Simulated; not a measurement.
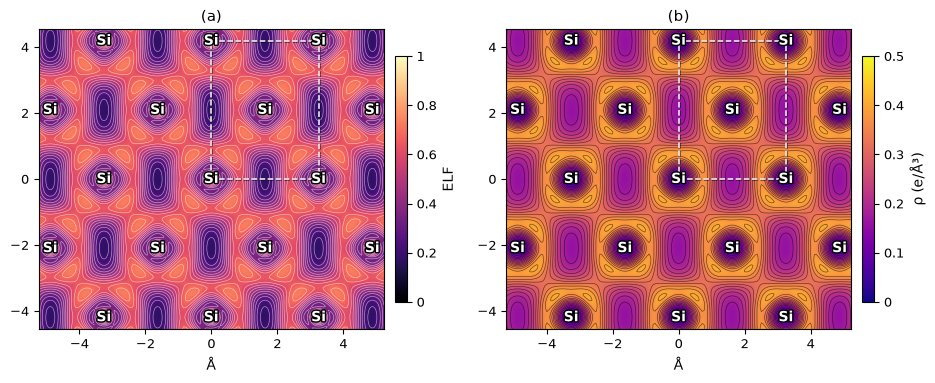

*Si. (a) electron localisation function; (b) valence pseudo-density on the (101̄) plane of the conventional cell.*

Space group I4/mmm; a structure from a database of computed crystals, not necessarily the ambient phase; computed pressure about 3 GPa in this cell.

Method: Kohn-Sham DFT of a periodic cell, PBE, built-in PAW.

What do the fields say about this system?

Answer.
- Atoms in the plane: Si.
- Si–Si (2.65 Å): ρ is about 0.32 e/Å³ halfway; the ELF peaks at about 0.75 between the atoms.
- Between the atoms the lowest density in this plane is 0.16 e/Å³.

Metal or insulator at this level of theory?

Answer. It is gapless in this calculation (a metal or semimetal).

The PBE single point behind this needed 1 s of wall time on 2 threads of Arm Neoverse V2, with a peak memory of 0.27 GiB. The host was shared, and the program was a development build.
